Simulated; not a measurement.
## Electron–phonon scattering in CoPtO2 (R-3m)

Question: is the lattice of CoPtO2 (R-3m) stable, and if so, what are its coupling constant and resistivity?

Calculated with an electronic-structure code; DFT PBE, scalar-relativistic, plane waves, PAW; PAW set soft_1.

**Measured values to reproduce.**

“Nearly-free electrons in a 5d delafossite oxide metal” (2015, arxiv:1510.02439) reports for PtCoO2, by four-probe a.c. transport (single crystal microstructured by focused ion beam): in-plane resistivity at 300 K (in-plane resistivity at room temperature) 2.1 μΩ cm.

Most raw output is cut from this account.

### 1. The starting structure

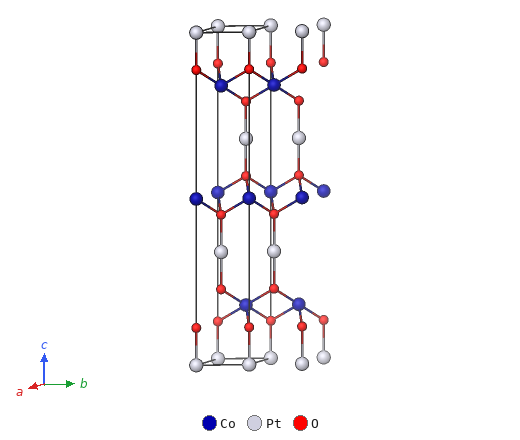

The starting structure, seen slightly off an axis (cobalt blue, platinum light grey, oxygen red). 1×2×1 cells are drawn. This picture shows the conventional cell, with its axes. Some periodic images of atoms are drawn too.

### 2. Relaxing cell and atoms

The structure is brought to rest under this functional.

input.yaml reads:

```yaml
crystal:
  lattice:
    - [1.4122699173, 0.8153744169, 5.9393891094]
    - [-1.4122699173, 0.8153744169, 5.9393891094]
    - [0.0, -1.6307488338, 5.9393891094]
  atoms:
    - { symbol: Co, position: [0.5, 0.5, 0.5] }
    - { symbol: Pt, position: [0.0, 0.0, 0.0] }
    - { symbol: O, position: [0.88775597, 0.88775597, 0.88775597] }
    - { symbol: O, position: [0.11224403, 0.11224403, 0.11224403] }
kpoints:
  mp_grid: { grid: [12, 12, 12] }
hamiltonian:
  xc: pbe
  pseudopotentials: { kind: paw, paw: { folder: soft_1 } }
scf:
  occupations: { method: gaussian, width: 0.1 }
output:
  forces: true
  stress: true
  eigenvalues: true
relax:
  adjacent_minimum: "off"
  f_tol: 0.005
  max_steps: 80
  cell: { stress_tol: 0.05 }
```

Run with:

```console
$ dft run input.yaml --threads 16 --pin off --max-ram 92160MiB --backend cuda --events-out ev --progress --plain --runs-dir out --max-vram 78GiB
```

Run time: 7.6 s. Hardware: 1 × NVIDIA GB200 with 16 threads of Arm Neoverse V2, shared host; peak memory 1.1 GiB.

This run has no spin polarisation although its electron count is odd.

The steps of the relaxation:

```csv
step,energy less that of the first step (eV),largest force component (eV/Å),pressure (GPa),volume (Å³)
1,0.0000,0.0448,6.36,41.04
2,-0.0157,0.1401,1.79,41.80
3,-0.0171,0.0699,0.24,42.06
4,-0.0172,0.0057,0.00,42.09
5,-0.0172,0.0001,0.00,42.09
6,-0.0205,0.0002,0.13,42.09
7,-0.0205,0.0001,0.00,42.11
8*,-0.0206,0.0001,0.01,42.11
```

Relaxation steps marked * repeat the geometry before them on a plane-wave basis chosen anew for their cell, so energy and pressure can jump there. The log counts 2 steps on a newly chosen plane-wave basis, not all of them marked here; energy and pressure can jump at such steps.

The run keeps the 12 symmetry operations that it works with, so distortions that break them were not tested.

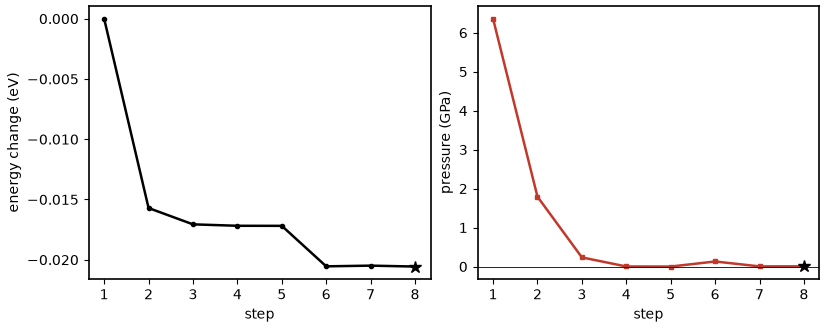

Energy and pressure along the relaxation. Stars mark steps on a basis chosen anew.

```csv
"conventional cell, symmetrised",before,after,change
a (Å),2.825,2.853,+1.0 %
b (Å),2.825,2.853,+1.0 %
c (Å),17.818,17.923,+0.6 %
volume (Å³/atom),10.26,10.53,+2.6 %
```

Final coordinates:

```cif
data_structure
_symmetry_space_group_name_H-M 'P 1'
_symmetry_Int_Tables_number 1
_cell_length_a 6.1973
_cell_length_b 6.1973
_cell_length_c 6.1973
_cell_angle_alpha 26.616
_cell_angle_beta 26.616
_cell_angle_gamma 26.616
_cell_volume 42.11
loop_
_atom_site_label
_atom_site_type_symbol
_atom_site_fract_x
_atom_site_fract_y
_atom_site_fract_z
_atom_site_occupancy
Co1 Co 0.50000 0.50000 0.50000 1
Pt2 Pt 0.00000 0.00000 0.00000 1
O3 O 0.88765 0.88765 0.88765 1
O4 O 0.11235 0.11235 0.11235 1
```

This step gave:

* pressure: 0.005383 GPa
* volume per atom: 10.53 Å³/atom
* metallic on mesh: yes
* gap on the k-mesh: 0 eV

The largest force is now 6.9e-5 eV/Å and the largest stress component 0.0071 GPa.

### 3. Relaxing tightly for phonons

No force is left; the cell is relaxed once more with another smearing and tight thresholds.

input.yaml, the sections that differ from step 2:

```yaml
crystal:
  lattice:
    - [1.4265136375, 0.8235980326, 5.9743960499]
    - [-1.4265136375, 0.8235980326, 5.9743960499]
    - [0.0, -1.6471960652, 5.9743960499]
  atoms:
    - { symbol: Co, position: [0.5, 0.5, 0.5] }
    - { symbol: Pt, position: [0.0, 0.0, 0.0] }
    - { symbol: O, position: [0.8876522111, 0.8876522111, 0.8876522111] }
    - { symbol: O, position: [0.1123477889, 0.1123477889, 0.1123477889] }
scf:
  occupations: { method: methfessel_paxton, width: 0.2 }
relax:
  adjacent_minimum: "off"
  f_tol: 0.001
  max_steps: 60
  cell: { stress_tol: 0.01 }
# kpoints, hamiltonian, output: as in step 2
```

Run time: 4.1 s. Hardware: 1 × NVIDIA GB200 with 16 threads; peak memory 1.1 GiB; 17 s of CPU time.

Little changed from the start: no atom moved by 0.005 Å and no cell edge by 0.1 %.

This step gave:

```yaml
pressure: 0.003025 GPa
```

The largest force is now 1.2e-4 eV/Å and the largest stress component 0.0073 GPa, small enough for phonons.

### 4. Coupling and resistivity: q 3×3×3, k 9×9×9, scattering 18×18×18

Phonons, couplings and the Boltzmann equation in one run.

input.yaml reads:

```yaml
crystal:
  lattice:
    - [1.4266996103, 0.823705404, 5.973014243]
    - [-1.4266996103, 0.823705404, 5.973014243]
    - [0.0, -1.6474108081, 5.973014243]
  atoms:
    - { symbol: Co, position: [0.5, 0.5, 0.5] }
    - { symbol: Pt, position: [0.0, 0.0, 0.0] }
    - { symbol: O, position: [0.8876484033, 0.8876484033, 0.8876484033] }
    - { symbol: O, position: [0.1123515967, 0.1123515967, 0.1123515967] }
kpoints:
  mp_grid: { grid: [9, 9, 9] }
hamiltonian:
  xc: pbe
  pseudopotentials: { kind: paw, paw: { folder: soft_1 } }
scf:
  occupations: { method: methfessel_paxton, width: 0.2 }
output:
  eigenvalues: true
phonons:
  method: dfpt
  qmesh: [3, 3, 3]
  temperatures: { t_max: 1000, t_step: 50 }
  qpath:
    path:
      - [[0.0, 0.0, 0.0], [0.5, 0.5, 0.5]]
      - [[0.5, 0.0, 0.0], [0.0, 0.0, 0.0]]
    npoints: 6
  electrical_resistivity:
    mesh: [18, 18, 18]
    temperatures: [20.0, 50.0, 80.0, 100.0, 150.0, 200.0, 273.0, 300.0, 400.0, 500.0, 600.0, 800.0]
  superconductivity: { mesh: [18, 18, 18] }
```

It took 81 s on 1 × NVIDIA GB200 with 16 threads; peak memory 4.6 GiB.

Numbers from this step:

```
zero-point energy                                                              : 0.2935 eV/cell
share of imaginary modes in the plain interpolation between solved wavevectors : 0
highest frequency, solved or plainly interpolated                              : 674.9 cm⁻¹
Debye temperature (second moment)                                              : 826 K
resistivity at 300 K                                                           : 83.51 μΩ cm, mean of the axes
coupling constant λ                                                            : 0.06383
density of states at the Fermi level                                           : 0.1803 states/eV a spin and cell
log mean phonon energy ħω_log                                                  : 16.03 meV
transport coupling constant λ_tr                                               : 0.07611, 0.07611, 0.03035 (xx, yy, zz)
Drude plasma energy                                                            : 5.026, 5.026, 0.3351 eV (xx, yy, zz)
resistivity times mean free path                                               : 17.62, 17.62, 1484 × 10⁻¹⁶ Ω m² (xx, yy, zz)
second-moment phonon energy ħω₂                                                : 20.71 meV
```

Some points of the scattering mesh along the symmetry lines, up to three branches each (those of largest λ), at most 39 rows; the frequencies are those of the scattering step, which can differ from the solved and plainly interpolated ones; single rows converge slowly. Mode couplings:

```csv
q1,q2,q3,branch,ħω (meV),λ_q,half width (meV)
0.1667,0.1667,0.1667,3,8.09,0.124,0.00459
0.1667,0.1667,0.1667,6,34.32,0.0261,0.0174
0.1667,0.1667,0.1667,12,83.05,0.021,0.082
0.5,0.5,0.5,3,10.96,7.66e-4,5.21e-5
0.5,0.5,0.5,6,31.02,0.153,0.0834
0.5,0.5,0.5,12,82.53,0.0119,0.046
0.5,0,0,1,13.75,0.005,5.36e-4
0.5,0,0,3,20.16,0.00553,0.00127
0.5,0,0,5,37.2,8.40e-4,6.58e-4
0.1667,0,0,1,7.62,0.00978,3.22e-4
0.1667,0,0,3,12.37,0.00807,7.00e-4
0.1667,0,0,12,83.16,0.00449,0.0176
```

By its own test the run is not converged in the mesh. λ = 0.0638 and 83.5 μΩ cm at 300 K. The run's own test puts 80 % between its two finest meshes on the component of the resistivity at 300 K that moves most, so it is not converged. By the run's own test λ moves by 32 % between its two finest scattering meshes.

(Part 1 of 2 ends here.)

[Logs are printed without paths, hosts, clocks, repeated set-up lines and the standing remarks that a program may print on its own settings, such as how far it seeks lower states.]

[Hosts, paths, dates, database ids (printed as entryN), source tags and the programs' standing remarks are cut or masked in the printed files.]
